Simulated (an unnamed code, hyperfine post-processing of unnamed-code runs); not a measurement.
**Hyperfine shifts in CsEuCl3 from spin-polarised DFT**

Wanted: contact shifts and dipolar anisotropies of 133Cs and 35Cl in paramagnetic CsEuCl3 at 320 K.

Method: DFT, PBEsol+U, plane-wave PAW, default files (PAW set soft_2), collinear spin, scalar-relativistic, in the unnamed code.

### Step 1. The starting structure

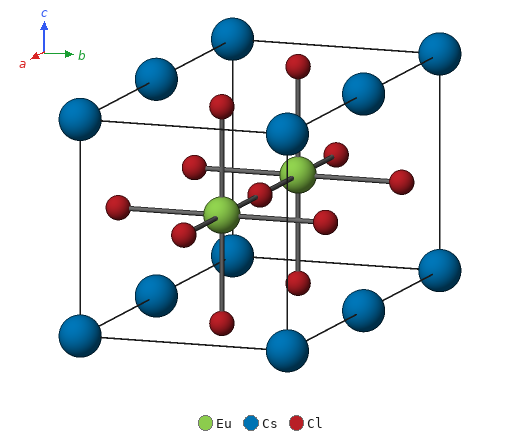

The cell as given, slightly off an axis (europium green, caesium blue, chlorine red). Some periodic images of atoms are drawn too.

The cell is a computed entry of the Materials Project; it need not be the form that is stable at ambient conditions. The run's cell holds 10 atoms, a multiple of the primitive cell, so that one ion can be reversed against another. The atoms were relaxed beforehand at this level of theory at fixed cell, with all moments parallel.

### Step 2. All moments parallel

With all Eu moments parallel, the spin density at each nucleus is that of the fully magnetised paramagnet. A Hubbard U holds the open shell closer to the ion than the plain functional does, which changes how much spin reaches the ligands.

Input file input.yaml:

```yaml
crystal:
  lattice:
    - [11.26628004, 0.0, 0.0]
    - [0.0, 5.63314002, 0.0]
    - [0.0, 0.0, 5.63314002]
  atoms:
    - { symbol: Eu, position: [0.25, 0.5, 0.5], spin: 7.0 }
    - { symbol: Eu, position: [0.75, 0.5, 0.5], spin: 7.0 }
    - { symbol: Cs, position: [0.0, 0.0, 0.0] }
    - { symbol: Cs, position: [0.5, 0.0, 0.0] }
    - { symbol: Cl, position: [0.0, 0.5, 0.5] }
    - { symbol: Cl, position: [0.5, 0.5, 0.5] }
    - { symbol: Cl, position: [0.25, 0.0, 0.5] }
    - { symbol: Cl, position: [0.75, 0.0, 0.5] }
    - { symbol: Cl, position: [0.25, 0.5, 0.0] }
    - { symbol: Cl, position: [0.75, 0.5, 0.0] }
magnetization:
  spin_polarized: true
kpoints:
  mp_grid: { grid: [2, 4, 4] }
scf:
  lower_state_search: "off"
  occupations: { method: fermi_dirac, width: 0.02 }
hamiltonian:
  xc: pbesol
  hubbard: [{ species: Eu, l: f, u_eff: 5 }]
output:
  efg:
    contact_densities: true
    quadrupole_moments_barn: { Eu: 0.903, Cs: -0.00343, Cl: -0.08112 }
  forces: false
  write_density: true
  write_potential: true
  elf: true
  volumetric_format: npy
```

The run is started by

```console
> dft run input.yaml --threads 4 --pin off --max-ram 8192MiB --backend cpu --events-out ev --progress --plain --runs-dir out
```

Numbers of over 12 decimals in the logs are rounded to 6 here.

The log of the run:

```text
[a pick of lines, long numbers rounded; other set-up, energy and force rows are left out]
Functional definition: PBEsol
Crystal: 10 atoms, lattice volume = 357.505 Å³
Basis set: ecut = 420 eV, 6945 PW (Γ)
Symmetry: 32 space group operations
Magnetic group: BNS 221.92 (UNI 1594), of the structure as read, at distance tolerance 7.1e-5 Å
k-points: 12 of 32
Functional: x = pbesol(κ = 0.804, μ = 0.123457), c = pbesol(β = 0.046)
SCF iter   1: F=—  HF=-34886.076713 eV  |F-HF|=—  |Δ(HF+E_count)|=         —  Δρ=1.57e-1 (↑1.57e-1 ↓1.15e-1)  dr2=1.08e1  dr2_m=6.02e1  M=14.000 μB ∫|m|=14.664 μB  β_m=1.00  ethr=3.10e-3  ⟨swp⟩=13.2  Hψ=8397  notcnv=0  defer=1
preconditioner: auto → Resta (q_TF=auto, 2.184 Å⁻¹)  ε∞=3.6  [insulator: Δε(μ)=3.742 eV  Ē_g=10.847 eV  σ=0.020 eV  W_gap=1.00  n_scr=54 (ndim 8)  ℏωp=17.6 eV  f_vac=0.011  D(μ)=0.00/eV (n_scr^D=0)  ε∞_Penn≈3.6]
SCF iter   2: F=—  HF=-34870.564799 eV  |F-HF|=—  |Δ(HF+E_count)|=    1.55e1  Δρ=2.82e-2 (↑2.82e-2 ↓1.37e-2)  dr2=3.10e0  dr2_m=1.15e0  M=14.000 μB ∫|m|=14.361 μB  β_m=1.00  ethr=3.10e-3  ⟨swp⟩=5.1  Hψ=4304  notcnv=0  defer=140
SCF iter   3: F=—  HF=-34876.290472 eV  |F-HF|=—  |Δ(HF+E_count)|=    5.73e0  Δρ=5.66e-3 (↑5.66e-3 ↓4.05e-3)  dr2=6.63e-1  dr2_m=1.31e-2  M=14.000 μB ∫|m|=14.238 μB  β_m=1.00  ethr=3.10e-3  ⟨swp⟩=4.1  Hψ=3365  notcnv=0  defer=144
SCF iter   4: F=—  HF=-34880.266975 eV  |F-HF|=—  |Δ(HF+E_count)|=    3.98e0  Δρ=3.56e-3 (↑3.56e-3 ↓2.41e-3)  dr2=1.14e-1  dr2_m=9.84e-3  M=14.000 μB ∫|m|=14.212 μB  β_m=0.30  ethr=7.06e-4  ⟨swp⟩=5.2  Hψ=3876  notcnv=0  defer=135
SCF iter   5: F=—  HF=-34884.670171 eV  |F-HF|=—  |Δ(HF+E_count)|=    4.40e0  Δρ=3.37e-3 (↑1.07e-3 ↓3.37e-3)  dr2=4.20e-2  dr2_m=7.50e-3  M=14.000 μB ∫|m|=14.206 μB  β_m=0.30  ethr=1.21e-4  ⟨swp⟩=5.2  Hψ=3739  notcnv=0  defer=138
SCF iter   6: F=—  HF=-34886.023319 eV  |F-HF|=—  |Δ(HF+E_count)|=    1.35e0  Δρ=3.18e-3 (↑1.59e-3 ↓3.18e-3)  dr2=1.24e-2  dr2_m=1.69e-2  M=14.000 μB ∫|m|=14.198 μB  β_m=0.59  ethr=4.47e-5  ⟨swp⟩=3.7  Hψ=3349  notcnv=0  defer=143
SCF iter   7: F=—  HF=-34887.313048 eV  |F-HF|=—  |Δ(HF+E_count)|=    1.29e0  Δρ=1.26e-3 (↑3.98e-4 ↓1.26e-3)  dr2=3.89e-3  dr2_m=1.75e-3  M=14.000 μB ∫|m|=14.191 μB  β_m=0.57  ethr=1.32e-5  ⟨swp⟩=4.0  Hψ=4275  notcnv=0  defer=143
SCF iter   8: F=—  HF=-34887.322479 eV  |F-HF|=—  |Δ(HF+E_count)|=   9.43e-3  Δρ=9.21e-4 (↑9.21e-4 ↓5.26e-4)  dr2=7.26e-4  dr2_m=1.68e-3  M=14.000 μB ∫|m|=14.188 μB  β_m=0.71  ethr=4.14e-6  ⟨swp⟩=2.8  Hψ=2947  notcnv=0  defer=143
SCF iter   9: F=—  HF=-34887.323148 eV  |F-HF|=—  |Δ(HF+E_count)|=   6.68e-4  Δρ=1.70e-4 (↑7.55e-5 ↓1.70e-4)  dr2=6.18e-5  dr2_m=4.34e-5  M=14.000 μB ∫|m|=14.190 μB  β_m=0.77  ethr=7.72e-7  ⟨swp⟩=2.3  Hψ=2457  notcnv=0  defer=143
SCF iter  10: F=—  HF=-34887.322933 eV  |F-HF|=—  |Δ(HF+E_count)|=   2.14e-4  Δρ=3.08e-5 (↑1.57e-5 ↓3.08e-5)  dr2=7.01e-6  dr2_m=8.30e-7  M=14.000 μB ∫|m|=14.191 μB  β_m=0.89  ethr=6.57e-8  ⟨swp⟩=2.0  Hψ=2401  notcnv=0  defer=145
SCF iter  11: F=—  HF=-34887.322942 eV  |F-HF|=—  |Δ(HF+E_count)|=   8.71e-6  Δρ=4.45e-6 (↑4.45e-6 ↓3.71e-6)  dr2=3.07e-7  dr2_m=3.06e-9  M=14.000 μB ∫|m|=14.191 μB  β_m=0.89  ethr=7.45e-9  ⟨swp⟩=2.0  Hψ=2257  notcnv=0  defer=145
iter 12 met the thresholds in force, and the SCF goes on: an eigenvalue changes by 0.12 meV, over its tolerance of 0.06 meV (output.eigenvalues, Limitations)
SCF iter  12: F=-34887.322942 eV  HF=-34887.322942 eV  |F-HF|=5.74e-8  |Δ(HF+E_count)|=   4.03e-7  Δρ=1.75e-6 (↑1.21e-6 ↓1.75e-6)  dr2=4.10e-8  dr2_m=1.43e-9  M=14.000 μB ∫|m|=14.191 μB  β_m=0.94  ethr=1.06e-10  ⟨swp⟩=24.9  Hψ=10149  notcnv=0
iter 13 met the thresholds in force, and the SCF goes on: an eigenvalue changes by 0.08 meV, over its tolerance of 0.05 meV (output.eigenvalues, Limitations)
SCF iter  13: F=-34887.322942 eV  HF=-34887.322942 eV  |F-HF|=1.75e-9  |Δ(HF+E_count)|=   7.00e-8  Δρ=7.27e-7 (↑7.27e-7 ↓2.66e-7)  dr2=2.76e-9  dr2_m=3.18e-10  M=14.000 μB ∫|m|=14.191 μB  β_m=1.00  ethr=4.36e-11  ⟨swp⟩=1.8  Hψ=4486  notcnv=0
SCF iter  14: F=-34887.322942 eV  HF=-34887.322942 eV  |F-HF|=3.62e-9  |Δ(HF+E_count)|=   4.13e-9  Δρ=5.75e-7 (↑5.75e-7 ↓3.08e-7)  dr2=3.29e-9  dr2_m=1.34e-10  M=14.000 μB ∫|m|=14.191 μB  ethr=2.94e-12  ⟨swp⟩=1.8  Hψ=4657  notcnv=0
SCF 1 converged in 14 iterations: F = -34887.322942 eV  dr2 = 3.29e-9
SCF converged after 14 iterations
an eigenvalue changed by more than its tolerance at an iteration that met the thresholds in force, so the SCF went on 2 times, its first undamped step at iteration 13: the last check found none over its tolerance
Magnetization: 14.0000 μB (54.0000 up, 40.0000 down)
Absolute magnetization: 14.1911 μB (∫|ρ↑−ρ↓|, with the PAW one-centre terms)
Per-site moments (μB) at R_I (Å): [(6.833977, 1.161835129125), (6.833977, 1.161835), (0.00121617, 1.643083), (0.00121617, 1.643083), (-0.013273, 1.161835), (-0.013273, 1.161835129125), (-0.013273, 1.161835129125), (-0.013273, 1.161835129125), (-0.013273, 1.161835129125), (-0.013273, 1.161835129125)]
Free energy (F): -34887.322942 eV
Fermi energy:    5.548943 eV
--- PAW observables at the nuclei: V_zz in 10²¹ V/m², potentials from the cell's mean, atoms counted from 1 ---
  atom   1  Eu V_zz =    +0.000011   η = 0.0000   by run symmetry: allowed   C_q = +0.0002 MHz
            electrostatic potential = -11492.804918 V   contact ρ = 3672895.426576 e/Å³   contact ρ_s (e/Å³): all electrons +4.246530, valence +64.429811
  atom   2  Eu V_zz =    +0.000011   η = 0.0000   by run symmetry: allowed   C_q = +0.0002 MHz
            electrostatic potential = -11492.804918 V   contact ρ = 3672895.426576 e/Å³   contact ρ_s (e/Å³): all electrons +4.246530, valence +64.429811
  atom   3  Cs V_zz =    -0.000002   η = 0.0000   by run symmetry: allowed   C_q = +0.0000 MHz
            electrostatic potential = -9372.011359 V   contact ρ = 1897979.007920 e/Å³   contact ρ_s (e/Å³): all electrons +0.023811, valence +0.021970
  atom   4  Cs V_zz =    -0.000002   η = 0.0000   by run symmetry: allowed   C_q = +0.0000 MHz
            electrostatic potential = -9372.011359 V   contact ρ = 1897979.007920 e/Å³   contact ρ_s (e/Å³): all electrons +0.023811, valence +0.021970
  atom   5  Cl V_zz =    +2.659417   η = 0.0000   by run symmetry: allowed   C_q = -5.2164 MHz
            electrostatic potential = -1774.444825 V   contact ρ = 24016.293092 e/Å³   contact ρ_s (e/Å³): all electrons -0.183881, valence -0.190166
  atom   6  Cl V_zz =    +2.659417   η = 0.0000   by run symmetry: allowed   C_q = -5.2164 MHz
            electrostatic potential = -1774.444825 V   contact ρ = 24016.293092 e/Å³   contact ρ_s (e/Å³): all electrons -0.183881, valence -0.190166
  atom   7  Cl V_zz =    +2.659414   η = 0.0000   by run symmetry: allowed   C_q = -5.2164 MHz
            electrostatic potential = -1774.444812 V   contact ρ = 24016.293084 e/Å³   contact ρ_s (e/Å³): all electrons -0.183881, valence -0.190166
  atom   8  Cl V_zz =    +2.659414   η = 0.0000   by run symmetry: allowed   C_q = -5.2164 MHz
            electrostatic potential = -1774.444812 V   contact ρ = 24016.293084 e/Å³   contact ρ_s (e/Å³): all electrons -0.183881, valence -0.190166
  atom   9  Cl V_zz =    +2.659414   η = 0.0000   by run symmetry: allowed   C_q = -5.2164 MHz
            electrostatic potential = -1774.444812 V   contact ρ = 24016.293084 e/Å³   contact ρ_s (e/Å³): all electrons -0.183881, valence -0.190166
  atom  10  Cl V_zz =    +2.659414   η = 0.0000   by run symmetry: allowed   C_q = -5.2164 MHz
            electrostatic potential = -1774.444812 V   contact ρ = 24016.293084 e/Å³   contact ρ_s (e/Å³): all electrons -0.183881, valence -0.190166
--- Band table (eV; the first three rows and the last of 24) ---
  k-point 0 ↑: bands = ["-35.1311", "-35.1310", "-17.2458", "-17.2440", "-14.2440", "-14.1097", "-14.1097", "-14.1097", "-14.1087", "-14.1087", "-10.5865", "-10.5266", "-10.3776", "-10.3776", "-10.3753", "-10.1063", "-4.0204", "-4.0204", "-4.0204", "-4.0113", "-4.0056", "-4.0056", "0.2073", "0.9247", "0.9247", "0.9247", "0.9791", "0.9791", "1.0977", "1.3027", "1.3027", "1.3464", "1.4649", "1.4649", "1.4649", "1.5007" [...]
  k-point 1 ↑: bands = ["-35.1311", "-35.1308", "-17.2449", "-17.2430", "-14.2437", "-14.1789", "-14.1781", "-14.1092", "-14.1092", "-14.1082", "-10.5408", "-10.4651", "-10.3765", "-10.2642", "-10.2579", "-10.1077", "-4.0272", "-4.0245", "-4.0159", "-4.0130", "-4.0130", "-3.9979", "0.1357", "0.5959", "0.6989", "0.7343", "0.9471", "0.9471", "1.0332", "1.2581", "1.2807", "1.2998", "1.3760", "1.3908", "1.3908", "1.3985" [...]
  k-point 2 ↑: bands = ["-35.1310", "-35.1307", "-17.2440", "-17.2421", "-14.2440", "-14.2434", "-14.2434", "-14.1087", "-14.1087", "-14.1077", "-10.5266", "-10.4472", "-10.3753", "-10.1091", "-10.1091", "-10.1063", "-4.0431", "-4.0431", "-4.0113", "-4.0056", "-4.0056", "-3.9902", "-0.0509", "0.2074", "0.4729", "0.5337", "0.9791", "0.9791", "1.0977", "1.1697", "1.2142", "1.2142", "1.3027", "1.3027", "1.3464", "1.3540 [...]
  k-point 11 ↓: bands = ["-32.0206", "-32.0206", "-17.2407", "-17.2407", "-12.2700", "-12.2700", "-12.2700", "-12.2700", "-12.0884", "-12.0884", "-10.0717", "-10.0717", "-9.7518", "-9.7518", "-9.7518", "-9.7518", "-4.0609", "-4.0609", "-4.0609", "-4.0609", "-4.0353", "-4.0353", "0.0125", "0.0125", "0.5664", "0.5664", "0.6734", "0.6734", "0.9251", "0.9251", "0.9307", "0.9307", "0.9307", "0.9307", "1.7701", "1.7701", " [...]
Occupation matrices written to <dir>
```

Wall time 24 s (4 threads of Arm Neoverse V2, shared host); peak memory 1.3 GiB; 81 s of CPU time.

The cell holds 14.00 μB on 2 Eu, so S = 3.50. The contact field is B = (2μ₀/3) μB ρ_s, 7.769 T for 1 e/Å³, and A_iso = γB/(2πS) sums over all ions. The valence part leaves out the polarisation of the shells that the files keep in the core (H has none; for Li and Na most or all inner electrons count as valence):

```
site  atom  atoms in cell                     links to Eu  field (T)  valence part (T)  A_iso (MHz)
  Cs     3              2  8 Eu through links of 90° (24)      0.185             0.171        0.297
  Cl     5              6        bonded to 2 Eu at 2.82 Å      -1.43             -1.48        -1.70
```

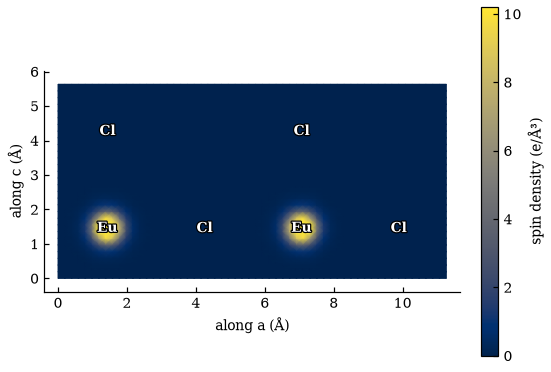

Spin density in the ac plane at fractional y = 0.500, with atoms of Eu and Cl within 0.2 Å of it. The map starts off the cell's origin, so that atoms lie inside it.

### Step 3. Reversing single moments

Above the ordering point the moments are not free: their couplings set the Weiss constant, which scales every shift. Reversing one ion measures these couplings, and shows at once how much of each shift that ion sends.

Changes to input.yaml since step 2:

```diff
@@ -6,4 +6,4 @@
   atoms:
-    - { symbol: Eu, position: [0.25, 0.5, 0.5], spin: 7.0 }
-    - { symbol: Eu, position: [0.75, 0.5, 0.5], spin: 7.0 }
+    - { symbol: Eu, position: [0.25, 0.5, 0.5], spin: -6.8 }
+    - { symbol: Eu, position: [0.75, 0.5, 0.5], spin: 6.8 }
     - { symbol: Cs, position: [0.0, 0.0, 0.0] }
@@ -31,5 +31 @@
   forces: false
-  write_density: true
-  write_potential: true
-  elf: true
-  volumetric_format: npy
```

The log of the run:

```text
[a pick of lines, long numbers rounded; other set-up, energy and force rows are left out]
[...]
atom   1  Eu V_zz =    +0.009349   η = 0.0000   by run symmetry: allowed   C_q = +0.2041 MHz
[...]
atom   2  Eu V_zz =    +0.009349   η = 0.0000   by run symmetry: allowed   C_q = +0.2041 MHz
[...]
atom   3  Cs V_zz =    -0.000722   η = 0.0000   by run symmetry: allowed   C_q = +0.0001 MHz
[...]
atom   4  Cs V_zz =    -0.000722   η = 0.0000   by run symmetry: allowed   C_q = +0.0001 MHz
[...]
atom   5  Cl V_zz =    +2.680293   η = 0.0000   by run symmetry: allowed   C_q = -5.2573 MHz
[...]
atom   6  Cl V_zz =    +2.680293   η = 0.0000   by run symmetry: allowed   C_q = -5.2573 MHz
[...]
atom   7  Cl V_zz =    +2.658477   η = 0.0002   by run symmetry: allowed   C_q = -5.2145 MHz
[...]
atom   8  Cl V_zz =    +2.658477   η = 0.0002   by run symmetry: allowed   C_q = -5.2145 MHz
[...]
atom   9  Cl V_zz =    +2.658477   η = 0.0002   by run symmetry: allowed   C_q = -5.2145 MHz
[...]
atom  10  Cl V_zz =    +2.658477   η = 0.0002   by run symmetry: allowed   C_q = -5.2145 MHz
[...]
Occupation matrices written to <dir>
```

Elapsed: 11 s, on 4 threads; peak memory 1.3 GiB.

The parallel state has -34887.3229 eV at zero smearing. Each flip reverses one ion with all its periodic images. It gives an energy and, by half the change of the contact field, the share of that set of ions in each shift at 320 K (ppm; atoms of one site can get unlike shares):

```
atom reversed  energy (eV)  change (meV)   Cs                  Cl
          Eu1  -34887.3226           0.4  582  -9030 / -4500 / 31
```

In mean-field theory Θ = ΔE (S + 1) / (6 S k_B): Θ = 1 K. Couplings between an ion and its own images are missing, and in this cell images lie no farther than 1.2 times the shortest distance between magnetic ions, so couplings that may matter are lost and this Θ is not relied on. Θ = 0 is used for the shifts.

### Step 4. Cost against result

Spin transfer to the ligands hangs on how far the functional delocalises the open shell, so other levels show how much the fields depend on it.

Contact fields (T) with all moments parallel; times on 4 threads of Arm Neoverse V2, shared host. HSE06 ran on a 2×3×3 mesh, against 2×4×4 for the first row. r2SCANh ran on a 2×3×3 mesh, against 2×4×4 for the first row. Each level takes the cutoff that its files ask for.

```
              level  moment (μB)     time      Cs     Cl
  PBEsol +U Eu 5 eV        14.00     24 s   0.185  -1.43
r2SCAN +U Eu 2.5 eV        14.00     46 s   0.218  -2.03
             r2SCAN        14.00     48 s   0.266  -1.97
              HSE06        14.00     95 s  0.0853  -1.25
            r2SCANh        14.00  2.5 min   0.180  -1.92
```

### Step 5. Shifts at temperature

The shift is δ = B · g μB (S + 1) / (3 k_B (T − Θ)) with g = 2; at 320 K and Θ = 0 K one tesla gives 6297 ppm. The anisotropy is a sum over point dipoles on the Eu ions, scaled alike; on atoms bound to Eu, spin in their own p shell adds an anisotropy that this leaves out.

```
site  nucleus  δ_iso (ppm)  reduced anisotropy (ppm)  asymmetry
  Cs    133Cs         1160                       0.0       0.00
  Cl     35Cl        -9000                      6880       0.00
```

The reduced anisotropy is δ_zz − δ_iso, with zz the principal value farthest from δ_iso. The flips give a small Θ, as is common among 4f⁷ ions.

### Step 6. A run that failed

One trial run was spoilt on purpose (a density cutoff under four times the waves').

Changes to input.yaml since step 3:

```diff
@@ -6,4 +6,4 @@
   atoms:
-    - { symbol: Eu, position: [0.25, 0.5, 0.5], spin: -6.8 }
-    - { symbol: Eu, position: [0.75, 0.5, 0.5], spin: 6.8 }
+    - { symbol: Eu, position: [0.25, 0.5, 0.5], spin: 7.0 }
+    - { symbol: Eu, position: [0.75, 0.5, 0.5], spin: 7.0 }
     - { symbol: Cs, position: [0.0, 0.0, 0.0] }
@@ -23,2 +23,3 @@
   occupations: { method: fermi_dirac, width: 0.02 }
+  max_iter: 100
 hamiltonian:
@@ -30,2 +31,4 @@
     quadrupole_moments_barn: { Eu: 0.903, Cs: -0.00343, Cl: -0.08112 }
-  forces: false
+  forces: true
+basis:
+  ecutrho_ratio: 0
```

The log of the run:

```text
Error: invalid value for `basis.ecutrho_ratio`: must be in [1, 1024]; got 0
```

The job ended after 0.18 s (4 threads; peak memory 0.1 GiB).

The program refused it. It gives no fields.

### Step 7. Summary of results

- spin of Eu: 3.50
- Weiss constant, mean field (rough, not used): 1 K
- 133Cs contact shift at 320 K, Θ = 0 K: 1160 ppm
- 35Cl contact shift at 320 K, Θ = 0 K: -9000 ppm

At 320 K the Eu moments shift 133Cs on Cs by 1160 ppm and 35Cl on Cl by -9000 ppm, scaled with a pure Curie law. No measured Weiss constant is at hand, and the one from single flips is too rough to scale with, so the shifts are given for a pure Curie law; each 30 K of Θ would move them by about 9 %. Over the levels shown that keep the moment, the field at Cs runs from 0.0853 T (HSE06) to 0.266 T (r2SCAN). 1 further run of this session (trial settings, or flips that did not finish) is not shown. All this holds only well above the ordering temperature and the strongest exchange, neither of which is computed. The orbital (chemical) shift and the pseudocontact shift from g anisotropy are not included. The contact density that the log prints at Eu itself is not to be used: it has the opposite sign to measured fields of 4f⁷ ions. Fields at its neighbours can be tens of per cent off. For anions bound to the magnetic ion the point-dipole anisotropy lacks the spin in their own p orbitals, and their lines are broad and relax fast. The dipole sum is for a spherical crystallite; bulk susceptibility, which broadens real lines, and quadrupolar couplings are left out.

[Logs are printed without paths, hosts, clocks, repeated set-up lines and the standing remarks that a program may print on its own settings, such as how far it seeks lower states.]

[Hosts, paths, dates, database ids (printed as entryN), source tags and the programs' standing remarks are cut or masked in the printed files.]
